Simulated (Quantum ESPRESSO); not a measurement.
# The crystal structure of Cs₂AgF₄

Cs₂AgF₄ (space group I4/mmm, No. 139); a = 4.483 Å and c = 14.679 Å. The picture shows the structure after relaxing cell and atoms with PBE with D3(BJ) dispersion in Quantum ESPRESSO.

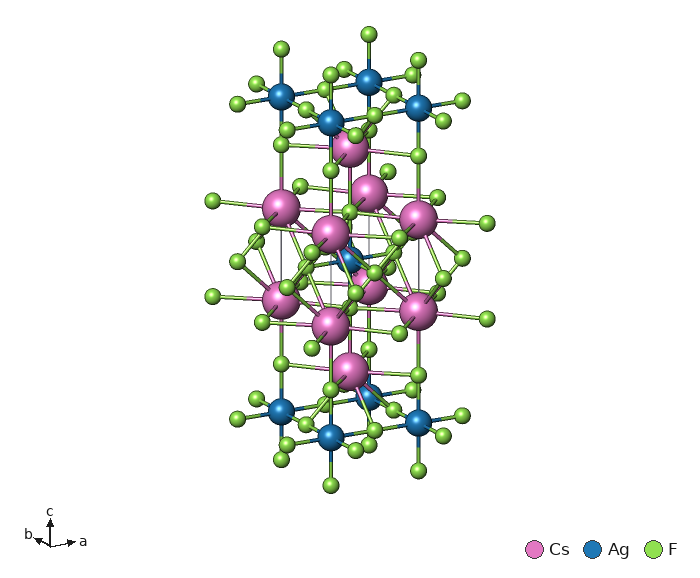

Atoms beyond the cell are drawn where they complete the neighbours of those inside.

Each Cs has nine F neighbours, one at 2.97 Å and eight at 3.10–3.17 Å. Each Ag has six F neighbours, 2.23–2.24 Å away, at the corners of an octahedron. The AgF₆ octahedra share corners with one another. The bonds link all atoms into one three-dimensional net.

With 2 formula units in a cell of 295.0 Å³ the density is 5.06 g/cm³.

The run (Quantum ESPRESSO's pw.x, cell relaxation, PBE+D3(BJ), Cs2AgF4, 7 atoms, k-mesh 8×8×8, cutoff 612.3 eV) took 22 min on 4 MPI ranks of Arm Neoverse V2, shared host.

[This study's Quantum ESPRESSO runs used version 7.5.]
